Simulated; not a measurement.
# V_O-Pb_Li (+3) in a 81-atom cell of Li2O (Fm-3m)

Aim: the structure, spin and electronic states of V_O-Pb_Li in Li2O (Fm-3m) with charge +3. The model is a cell of 81 host atoms with 1 site emptied and Pb put on another atom's site.

Program: an electronic-structure code. Level of theory: plane-wave PAW DFT, PBEsol; relaxation and single points of a defect supercell at fixed charge in a uniform background. Results are calculated unless marked as measured.

### Step 1. The starting structure

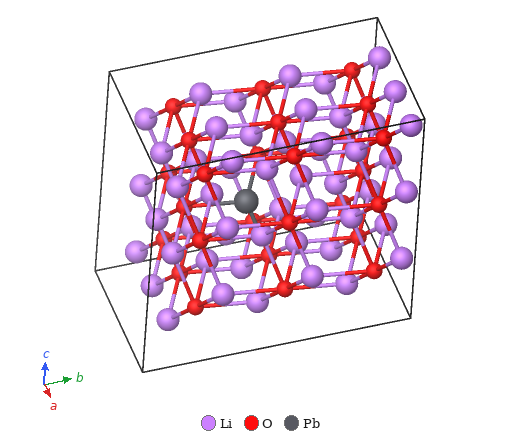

The cell as given, slightly off an axis (lithium purple, oxygen red, lead dark grey).

The cell holds 80 atoms: 53 Li, 26 O and 1 Pb. Its edges and angles: a = 9.712 Å, b = 9.712 Å, c = 9.712 Å, α = 60.0°, β = 60.0°, γ = 60.0°. It derives from Li2O (space group Fm-3m). Nearest the centre at fractional (0.625, 0.292, 0.625): Pb31 at 0.99 Å, Li62 at 1.90 Å, Li68 at 1.90 Å, Li44 at 1.90 Å, Li58 at 2.49 Å, O63 at 2.49 Å, Li40 at 2.49 Å, O45 at 2.49 Å. The cell carries charge +3.

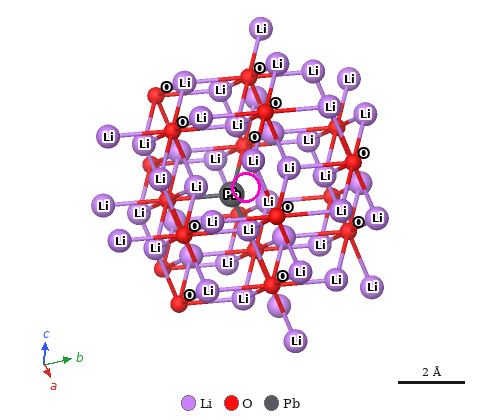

The atoms within 5 Å of the centre. A ring marks the centre wherever it is empty.

Known beforehand: the electronic dielectric constant, 2.94, and the static one, 7.44, from a response run on this crystal (DFPT, PBEsol) at that run's own cell.

The cell's shortest repeat is 9.7 Å.

### Step 2. Relaxing the atoms, PBEsol

Random displacements of about 0.05 Å break the site symmetry at the start, so that the relaxation can reach a distorted minimum if there is one. Forces are taken at one point at (¼, ¼, ¼). The cell holds 3 electrons fewer than the neutral one, with a uniform background that keeps it neutral on the whole.

Input file qp3.relax/input.yaml:

```yaml
crystal:
  lattice:
    - [0.0, 6.86718926, 6.86718926]
    - [6.86718926, 0.0, 6.86718926]
    - [6.86718926, 6.86718926, 0.0]
  atoms:
    - { symbol: Li, position: [0.25, 0.25, 0.25] }
    - { symbol: Li, position: [0.08333333, 0.08333333, 0.08333333] }
    - { symbol: O, position: [0.0, 0.0, 0.0] }
    - { symbol: Li, position: [0.25, 0.25, 0.58333333] }
    - { symbol: Li, position: [0.08333333, 0.08333333, 0.41666667] }
    - { symbol: O, position: [0.0, 0.0, 0.33333333] }
    - { symbol: Li, position: [0.25, 0.25, 0.91666667] }
    - { symbol: Li, position: [0.08333333, 0.08333333, 0.75] }
    - { symbol: O, position: [0.0, 0.0, 0.66666667] }
    - { symbol: Li, position: [0.25, 0.58333333, 0.25] }
    - { symbol: Li, position: [0.08333333, 0.41666667, 0.08333333] }
    - { symbol: O, position: [0.0, 0.33333333, 0.0] }
    - { symbol: Li, position: [0.25, 0.58333333, 0.58333333] }
    - { symbol: Li, position: [0.08333333, 0.41666667, 0.41666667] }
    - { symbol: O, position: [0.0, 0.33333333, 0.33333333] }
    - { symbol: Li, position: [0.25, 0.58333333, 0.91666667] }
    - { symbol: Li, position: [0.08333333, 0.41666667, 0.75] }
    - { symbol: O, position: [0.0, 0.33333333, 0.66666667] }
    - { symbol: Li, position: [0.25, 0.91666667, 0.25] }
    - { symbol: Li, position: [0.08333333, 0.75, 0.08333333] }
    - { symbol: O, position: [0.0, 0.66666667, 0.0] }
    - { symbol: Li, position: [0.25, 0.91666667, 0.58333333] }
    - { symbol: Li, position: [0.08333333, 0.75, 0.41666667] }
    - { symbol: O, position: [0.0, 0.66666667, 0.33333333] }
    - { symbol: Li, position: [0.25, 0.91666667, 0.91666667] }
    - { symbol: Li, position: [0.08333333, 0.75, 0.75] }
    - { symbol: O, position: [0.0, 0.66666667, 0.66666667] }
    - { symbol: Li, position: [0.58333333, 0.25, 0.25] }
    - { symbol: Li, position: [0.41666667, 0.08333333, 0.08333333] }
    - { symbol: O, position: [0.33333333, 0.0, 0.0] }
    - { symbol: Pb, position: [0.58333333, 0.25, 0.58333333] }
    - { symbol: Li, position: [0.41666667, 0.08333333, 0.41666667] }
    - { symbol: O, position: [0.33333333, 0.0, 0.33333333] }
    - { symbol: Li, position: [0.58333333, 0.25, 0.91666667] }
    - { symbol: Li, position: [0.41666667, 0.08333333, 0.75] }
    - { symbol: O, position: [0.33333333, 0.0, 0.66666667] }
    - { symbol: Li, position: [0.58333333, 0.58333333, 0.25] }
    - { symbol: Li, position: [0.41666667, 0.41666667, 0.08333333] }
    - { symbol: O, position: [0.33333333, 0.33333333, 0.0] }
    - { symbol: Li, position: [0.58333333, 0.58333333, 0.58333333] }
    - { symbol: Li, position: [0.41666667, 0.41666667, 0.41666667] }
    - { symbol: O, position: [0.33333333, 0.33333333, 0.33333333] }
    - { symbol: Li, position: [0.58333333, 0.58333333, 0.91666667] }
    - { symbol: Li, position: [0.41666667, 0.41666667, 0.75] }
    - { symbol: O, position: [0.33333333, 0.33333333, 0.66666667] }
    - { symbol: Li, position: [0.58333333, 0.91666667, 0.25] }
    - { symbol: Li, position: [0.41666667, 0.75, 0.08333333] }
    - { symbol: O, position: [0.33333333, 0.66666667, 0.0] }
    - { symbol: Li, position: [0.58333333, 0.91666667, 0.58333333] }
    - { symbol: Li, position: [0.41666667, 0.75, 0.41666667] }
    - { symbol: O, position: [0.33333333, 0.66666667, 0.33333333] }
    - { symbol: Li, position: [0.58333333, 0.91666667, 0.91666667] }
    - { symbol: Li, position: [0.41666667, 0.75, 0.75] }
    - { symbol: O, position: [0.33333333, 0.66666667, 0.66666667] }
    - { symbol: Li, position: [0.91666667, 0.25, 0.25] }
    - { symbol: Li, position: [0.75, 0.08333333, 0.08333333] }
    - { symbol: O, position: [0.66666667, 0.0, 0.0] }
    - { symbol: Li, position: [0.91666667, 0.25, 0.58333333] }
    - { symbol: Li, position: [0.75, 0.08333333, 0.41666667] }
    - { symbol: O, position: [0.66666667, 0.0, 0.33333333] }
    - { symbol: Li, position: [0.91666667, 0.25, 0.91666667] }
    - { symbol: Li, position: [0.75, 0.08333333, 0.75] }
    - { symbol: O, position: [0.66666667, 0.0, 0.66666667] }
    - { symbol: Li, position: [0.91666667, 0.58333333, 0.25] }
    - { symbol: Li, position: [0.75, 0.41666667, 0.08333333] }
    - { symbol: O, position: [0.66666667, 0.33333333, 0.0] }
    - { symbol: Li, position: [0.91666667, 0.58333333, 0.58333333] }
    - { symbol: Li, position: [0.75, 0.41666667, 0.41666667] }
    - { symbol: O, position: [0.66666667, 0.33333333, 0.33333333] }
    - { symbol: Li, position: [0.91666667, 0.58333333, 0.91666667] }
    - { symbol: Li, position: [0.75, 0.41666667, 0.75] }
    - { symbol: Li, position: [0.91666667, 0.91666667, 0.25] }
    - { symbol: Li, position: [0.75, 0.75, 0.08333333] }
    - { symbol: O, position: [0.66666667, 0.66666667, 0.0] }
    - { symbol: Li, position: [0.91666667, 0.91666667, 0.58333333] }
    - { symbol: Li, position: [0.75, 0.75, 0.41666667] }
    - { symbol: O, position: [0.66666667, 0.66666667, 0.33333333] }
    - { symbol: Li, position: [0.91666667, 0.91666667, 0.91666667] }
    - { symbol: Li, position: [0.75, 0.75, 0.75] }
    - { symbol: O, position: [0.66666667, 0.66666667, 0.66666667] }
  host:
    repeats: [3, 3, 3]
    atoms:
      - { symbol: Li, position: [0.75, 0.75, 0.75] }
      - { symbol: Li, position: [0.25, 0.25, 0.25] }
      - { symbol: O, position: [0.0, 0.0, 0.0] }
total_charge: 3
basis:
  ecutwfc: 420
  xc_grid: 2
hamiltonian:
  xc: pbesol
  pseudopotentials: { kind: paw, paw: { folder: soft_1 }, xc_functional: pbe }
kpoints:
  mp_grid: { grid: [1, 1, 1], shift: [0.25, 0.25, 0.25] }
scf:
  occupations: { method: fixed }
  max_iter: 60
output:
  forces: true
  charged_corrections:
    epsilon: 2.94
    static_epsilon: 7.44
    defect_position: [0.625, 0.291667, 0.625]
relax:
  f_tol: 0.02
  max_steps: 80
  random_displacement: { amplitude: 0.05, seed: 6911 }
checkpoint:
  write: "../qp3.relax.run"
  compress: false
  write_wavefunctions: true
  write_every: 100000
```

Launch:

```
$ dft run input.yaml --threads 4 --pin off --max-ram 7536MiB --backend cpu --events-out ev --progress --plain --runs-dir out
```

Numbers of over 12 decimals in the logs are rounded to 6 here.

The log of the run:

```text
[... repeated set-up lines and file paths are left out, and long positions are rounded to six places ...]
Engine: dft, aarch64-unknown-linux-gnu
Pseudopotentials: kind: paw
Pseudopotential: Li, paw, valence charge 3, recommended cutoff 420 eV (normal), soft_1/Li.paw
Pseudopotential: O, paw, valence charge 6, recommended cutoff 420 eV (normal), soft_1/O.paw
Pseudopotential: Pb, paw, valence charge 14, recommended cutoff 420 eV (normal), soft_1/Pb.paw
Functional definition: PBEsol
  exchange = pbesol_x
  correlation = pbesol_c
Crystal: 80 atoms, lattice volume = 647.690 Å³
Basis set: ecut = 420 eV, 12627 PW (Γ), exchange–correlation on 144×144×144 points (8 copies of the dense FFT grid, shifted against one another)
Bands: 243, of which v1, the nominal top of the filled ones, is band 163 counted from 1 (162 counted from 0)
Symmetry: 1 space group operations
k-points: 1
Non-local potential: Li, projectors of the file, l = 0: 3, l = 1: 2, l = 2: 1
Non-local potential: O, projectors of the file, l = 0: 2, l = 1: 2, l = 2: 1
Non-local potential: Pb, projectors of the file, l = 0: 2, l = 1: 2, l = 2: 2, l = 3: 1
PAW form: soft (Blöchl's): semilocal exchange-correlation on the pseudo side does not see the compensation charge
PAW frozen core: O, regenerated for the run's functional, and the local potential with it (the file was generated under x = pbe(κ = 0.804, μ = 0.219515), c = pbe(β = 0.066725))
PAW frozen core: Pb, regenerated for the run's functional, and the local potential with it (the file was generated under x = pbe(κ = 0.804, μ = 0.219515), c = pbe(β = 0.066725))
PAW one-centre angular grid: Li, 110 points (default); XC on 64 Gauss nodes
PAW one-centre angular grid: O, 110 points (default); XC on 64 Gauss nodes
PAW one-centre angular grid: Pb, 590 points (default); XC on 64 Gauss nodes
Initial density: superposition of atomic densities (chi_scale 0.1, normalization cell, long waves kept (reshape's long-wave potential 0.17 eV rms))
Initial wavefunctions: pseudopotential atomic-orbital guess
Functional: x = pbesol(κ = 0.804, μ = 0.123457), c = pbesol(β = 0.046)
SCF iter   1: F=—  HF=-37185.347833 eV  |F-HF|=—  |Δ(HF+E_count)|=         —  Δρ=5.64e-2  dr2=2.05e1  ethr=3.10e-3  ⟨swp⟩=5.0  Hψ=748  notcnv=0  defer=77
preconditioner: auto → Resta (q_TF=auto, 2.433 Å⁻¹)  ε∞=2.9  [insulator: Δε(μ)=2.987 eV  Ē_g=15.898 eV  n_scr=168 (ndim 8)  ℏωp=21.6 eV  f_vac=0.000  ε∞_Penn≈2.9]
SCF iter   2: F=—  HF=-37183.607396 eV  |F-HF|=—  |Δ(HF+E_count)|=    1.74e0  Δρ=3.39e-2  dr2=5.82e0  ethr=3.10e-3  ⟨swp⟩=3.0  Hψ=364  notcnv=0  defer=76
SCF iter   3: F=—  HF=-37184.216749 eV  |F-HF|=—  |Δ(HF+E_count)|=   6.09e-1  Δρ=2.09e-2  dr2=2.70e0  ethr=1.79e-3  ⟨swp⟩=3.0  Hψ=367  notcnv=0  defer=78
SCF iter   4: F=—  HF=-37183.715777 eV  |F-HF|=—  |Δ(HF+E_count)|=   5.01e-1  Δρ=3.60e-3  dr2=8.24e-2  ethr=8.27e-4  ⟨swp⟩=4.0  Hψ=284  notcnv=0  defer=78
SCF iter   5: F=—  HF=-37183.726867 eV  |F-HF|=—  |Δ(HF+E_count)|=   1.11e-2  Δρ=1.68e-3  dr2=1.58e-2  ethr=2.53e-5  ⟨swp⟩=3.0  Hψ=381  notcnv=0  defer=78
SCF iter   6: F=—  HF=-37183.727391 eV  |F-HF|=—  |Δ(HF+E_count)|=   5.25e-4  Δρ=7.52e-4  dr2=2.95e-3  ethr=4.85e-6  ⟨swp⟩=3.0  Hψ=351  notcnv=0  defer=78
SCF iter   7: F=—  HF=-37183.727945 eV  |F-HF|=—  |Δ(HF+E_count)|=   5.54e-4  Δρ=1.76e-4  dr2=1.32e-4  ethr=9.05e-7  ⟨swp⟩=2.0  Hψ=279  notcnv=0  defer=78
SCF iter   8: F=—  HF=-37183.728094 eV  |F-HF|=—  |Δ(HF+E_count)|=   1.48e-4  Δρ=8.52e-5  dr2=3.96e-5  ethr=4.04e-8  ⟨swp⟩=3.0  Hψ=281  notcnv=0  defer=78
SCF iter   9: F=-37183.728094 eV  HF=-37183.728094 eV  |F-HF|=5.63e-7  |Δ(HF+E_count)|=   9.77e-8  Δρ=2.15e-5  dr2=2.48e-6  ethr=3.07e-9  ⟨swp⟩=4.0  Hψ=724  notcnv=0
SCF 1 converged in 9 iterations: F = -37183.728094 eV  dr2 = 2.48e-6
  greatest PAW one-centre occupation: 1.000 electrons in one spin orbital (limit 2), on the Li atom at site 34 (counted from 0), in its partial waves of l = 0
relax step   1: F+E_penalty+E_count = -37183.72809447 eV  Δ(F+E_penalty+E_count) = +0.000e0 eV  max|allowed force component| = 5.624e0 eV/Å  Δτ_max = 0.0000 Å  (9 SCF iters, dr2 threshold 1.00e-5 eV, accepted)
[... the SCF cycles and remarks between the steps are left out from here to the last step ...]
relax step   2: F+E_penalty+E_count = -37188.14688172 eV  Δ(F+E_penalty+E_count) = -4.419e0 eV  max|allowed force component| = 2.038e0 eV/Å  Δτ_max = 0.1962 Å  (7 SCF iters, dr2 threshold 1.00e-4 eV, accepted)
relax step   3: F+E_penalty+E_count = -37189.94233124 eV  Δ(F+E_penalty+E_count) = -1.795e0 eV  max|allowed force component| = 5.202e-1 eV/Å  Δτ_max = 0.1992 Å  (6 SCF iters, dr2 threshold 1.00e-4 eV, accepted)
relax step   4: F+E_penalty+E_count = -37190.40708049 eV  Δ(F+E_penalty+E_count) = -4.647e-1 eV  max|allowed force component| = 2.226e-1 eV/Å  Δτ_max = 0.2000 Å  (6 SCF iters, dr2 threshold 1.76e-5 eV, accepted)
relax step   5: F+E_penalty+E_count = -37190.46997317 eV  Δ(F+E_penalty+E_count) = -6.289e-2 eV  max|allowed force component| = 9.613e-2 eV/Å  Δτ_max = 0.0980 Å  (7 SCF iters, dr2 threshold 3.23e-6 eV, accepted)
relax step   6: F+E_penalty+E_count = -37190.47173280 eV  Δ(F+E_penalty+E_count) = -1.760e-3 eV  max|allowed force component| = 7.194e-3 eV/Å  Δτ_max = 0.0075 Å  (5 SCF iters, dr2 threshold 1.69e-6 eV, accepted)
iter 1 solved again at ethr=1.86e-10 eV; its pass at ethr=3.10e-3 eV (dr2=6.07e-7 eV) is discarded
SCF iter   1: F=—  HF=-37190.471841 eV  |F-HF|=—  |Δ(HF+E_count)|=         —  Δρ=1.09e-5  dr2=6.04e-7  ethr=1.86e-10  ⟨swp⟩=1.0  Hψ=560  notcnv=0  defer=74
SCF iter   2: F=—  HF=-37190.471733 eV  |F-HF|=—  |Δ(HF+E_count)|=   1.07e-4  Δρ=4.17e-6  dr2=9.41e-8  ethr=3.07e-11  ⟨swp⟩=3.0  Hψ=742  notcnv=0
SCF iter   3: F=-37190.471733 eV  HF=-37190.471733 eV  |F-HF|=1.32e-8  |Δ(HF+E_count)|=   4.86e-9  Δρ=2.06e-6  dr2=2.63e-8  ethr=2.89e-11  ⟨swp⟩=2.0  Hψ=559  notcnv=0
SCF 7 converged in 3 iterations: F = -37190.471733 eV  dr2 = 2.63e-8
relax step   7: F+E_penalty+E_count = -37190.47173313 eV  Δ(F+E_penalty+E_count) = -3.309e-7 eV  max|allowed force component| = 7.277e-3 eV/Å  Δτ_max = 0.0000 Å  (3 SCF iters, accepted)
NSCF: frozen V_eff on 1 k-points
the band table was solved once a step of the walk had ended and its energy, with any forces and stress, was formed, with the checks that follow a solve (1186 applications of the Hamiltonian). They found nothing against the state; [...]
SCF converged after 3 iterations
Free energy (F): -37190.471733 eV
Harris-Foulkes:  -37190.471733 eV  (|F-HF|=1.32e-8)
Internal energy: -37190.471733 eV  (E = F + TS)
E sigma→0 (E₀):  -37190.471733 eV
Fermi energy:    3.372302 eV
--- Per-component energies (eV) ---
  E_band       = -4499.591693
  E_kinetic    = 5615.823789
  E_local      = -16189.204904  (includes V_loc(G=0)·N_el)
  E_nonlocal   = 662.224544
  E_hartree    = 5421.066322
  E_xc         = -2545.107157
  E_vxc        = -3151.878267  (∫ρ·V_xc dr)
  E_paw        = -15529.179550  (= ΣΔE_a)
  E_vpaw       = -2278.725445  (= ΣTr[D̂ρ^β])
  E_aug_tail   = 0.035093  (compensation charges beyond the density's cutoff)
  E_ewald      = -14627.109527
  E_core_change = 0.979656  (= ΣΔE_core)
  E_smearing   = -0.000000  (= −TS)
  E_closure    = 0.000000  (closes the sum)
  E_deformation_potential = 54.337873  (in the stress; not in F)
  Σ components = -37190.471733   (vs F -37190.471733, Δ=0.00e0)
--- Forces (eV/Å), atoms counted from 1 ---
  atom   1  Li     0.00010972    -0.00250859     0.00014264
  atom   2  Li    -0.00042311    -0.00000084     0.00004615
  [... 28 atoms left out ...]
  atom  31  Pb    -0.00272398    -0.00270116    -0.00237066
  [... 2 atoms left out ...]
  atom  34  Li    -0.00334556    -0.00366385     0.00168325
  [... 5 atoms left out ...]
  atom  40  Li    -0.00377395     0.00162231    -0.00361254
  [... 3 atoms left out ...]
  atom  44  Li     0.00705026    -0.00158946    -0.00108822
  atom  45  O      0.00134808    -0.00071546    -0.00062521
  [... 12 atoms left out ...]
  atom  58  Li     0.00146863    -0.00369841    -0.00368743
  [... 3 atoms left out ...]
  atom  62  Li    -0.00112976     0.00727707    -0.00132058
  atom  63  O     -0.00110964     0.00208705    -0.00093305
  [... 4 atoms left out ...]
  atom  68  Li    -0.00122594    -0.00113345     0.00727517
  atom  69  O     -0.00072830    -0.00101856     0.00174957
  [... 11 atoms left out ...]
  max |Σ_I F_I| component: 3.83e-5 eV/Å
--- Charged-cell corrections in eV (Makov–Payne, q = +3.000 e, ε = 7.440) ---
  F (periodic)     = -37190.471733  (uncorrected; the corrections below are reported, never added to it)
  E_corr1          = +2.907426  (monopole, q²α_M/2εL)
  F Makov-Payne    = -37187.564307  (F + E_corr1; no measured alignment; for a localised charge, not one spread in a band: unchecked)
  no potential alignment in this run, which stands beside a crystal: run the host's input off dft write-host-input, and read the two finished runs by dft place-levels (neither reads a slab, a wire or a sheet, whose cell leaves a vacuum)
--- Band table (eV) ---
  k-point 0: bands = ["-39.0405", "-39.0371", "-39.0371", "-38.8648", [... 235 left out ...] "16.5066", "16.5069", "16.5864", "16.5868"]
--- Relaxed structure (7 steps of the walk, 7 accepted, 0 SCFs on fresh bases) ---
  F+E_penalty+E_count = -37190.47173313 eV   max|allowed force component| = 7.277e-3 eV/Å
  atoms:
    - { symbol: Li, position: [0.250508, 0.249074, 0.251050] }
    - { symbol: Li, position: [0.083779, 0.075892, 0.084310] }
    [... 28 atoms left out ...]
    - { symbol: Pb, position: [0.605927, 0.273465, 0.606442] }
    [... 2 atoms left out ...]
    - { symbol: Li, position: [0.571878, 0.239377, 0.946080] }
    [... 5 atoms left out ...]
    - { symbol: Li, position: [0.571856, 0.613107, 0.572386] }
    [... 3 atoms left out ...]
    - { symbol: Li, position: [0.340995, 0.448946, 0.781952] }
    - { symbol: O, position: [0.334692, 0.333869, 0.666856] }
    [... 12 atoms left out ...]
    - { symbol: Li, position: [0.945582, 0.239404, 0.572362] }
    [... 3 atoms left out ...]
    - { symbol: Li, position: [0.781439, 0.008523, 0.781920] }
    - { symbol: O, position: [0.666344, 0.002232, 0.666838] }
    [... 4 atoms left out ...]
    - { symbol: Li, position: [0.781417, 0.448968, 0.341501] }
    - { symbol: O, position: [0.666345, 0.333869, 0.335202] }
    [... 11 atoms left out ...]
```

Wall time 43 s (4 threads of Arm Neoverse V2, shared host); peak memory 1.3 GiB; 2.7 min of CPU time.

Relaxation path:

```csv
step,energy less that of the first step (eV),largest force component (eV/Å)
1,0.0000,5.6243
2,-4.4188,2.0376
3,-6.2142,0.5202
4,-6.6790,0.2226
5,-6.7419,0.0961
6,-6.7436,0.0072
7,-6.7436,0.0073
```

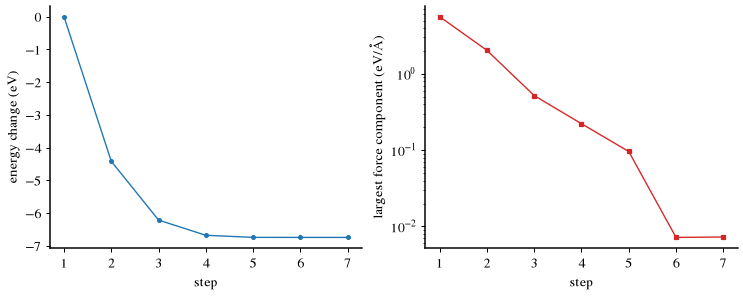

Energy and largest force along the relaxation.

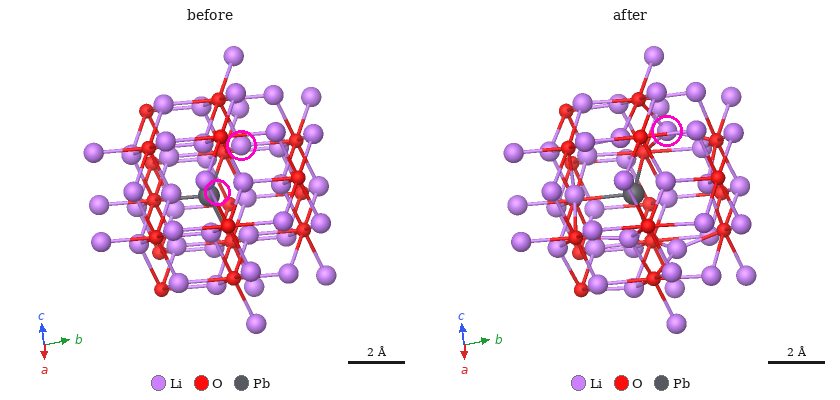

Before and after: the atoms that start within 5 Å of the centre. Li44, which moves most, is ringed if it is among them. A ring with no atom in it marks the empty centre.

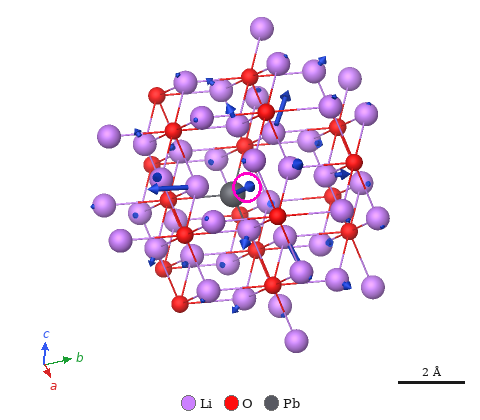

Displacements in the relaxation from the typed sites near the centre, exaggerated, the mean shift taken out; the longest in the cell stands for 0.61 Å. A ring marks the centre wherever it is empty.

The atoms that moved most (Å, from the sites as typed, ahead of the random displacement, the mean shift of all atoms taken out):

| atom | dx | dy | dz | length |
| --- | --- | --- | --- | --- |
| Li44 | 0.437 | -0.298 | -0.298 | 0.608 |
| Li62 | -0.298 | 0.437 | -0.298 | 0.608 |
| Li68 | -0.298 | -0.298 | 0.437 | 0.607 |
| Pb31 | 0.316 | 0.316 | 0.316 | 0.547 |
| Li71 | 0.155 | 0.156 | 0.156 | 0.269 |
| Li34 | 0.125 | 0.125 | -0.152 | 0.233 |
| Li40 | 0.125 | -0.152 | 0.125 | 0.233 |
| Li58 | -0.152 | 0.125 | 0.125 | 0.233 |

The largest force component ends at 0.0073 eV/Å, within the tolerance of 0.02 eV/Å. The energy fell by 6.74 eV, counted from the randomly displaced start.

The atoms nearest to the centre after the run:

| atom | distance (Å) |
| --- | --- |
| Pb31 | 0.443 |
| O63 | 2.474 |
| O69 | 2.476 |
| Li62 | 2.478 |
| O45 | 2.479 |
| Li68 | 2.481 |
| Li44 | 2.485 |
| Li58 | 2.702 |
| Li34 | 2.705 |
| Li40 | 2.707 |

(Part 1 of 2 ends here.)

[Logs are printed without paths, hosts, clocks, repeated set-up lines and the standing remarks that a program may print on its own settings, such as how far it seeks lower states.]

[Hosts, paths, dates, database ids (printed as entryN), source tags and the programs' standing remarks are cut or masked in the printed files.]

[A defect's name tells the site on which it was built; relaxed atoms can leave that site.]

[For some hosts the program warned that the k-mesh of the response run may be too coarse for force constants and the static dielectric constant; such warnings are not shown here.]
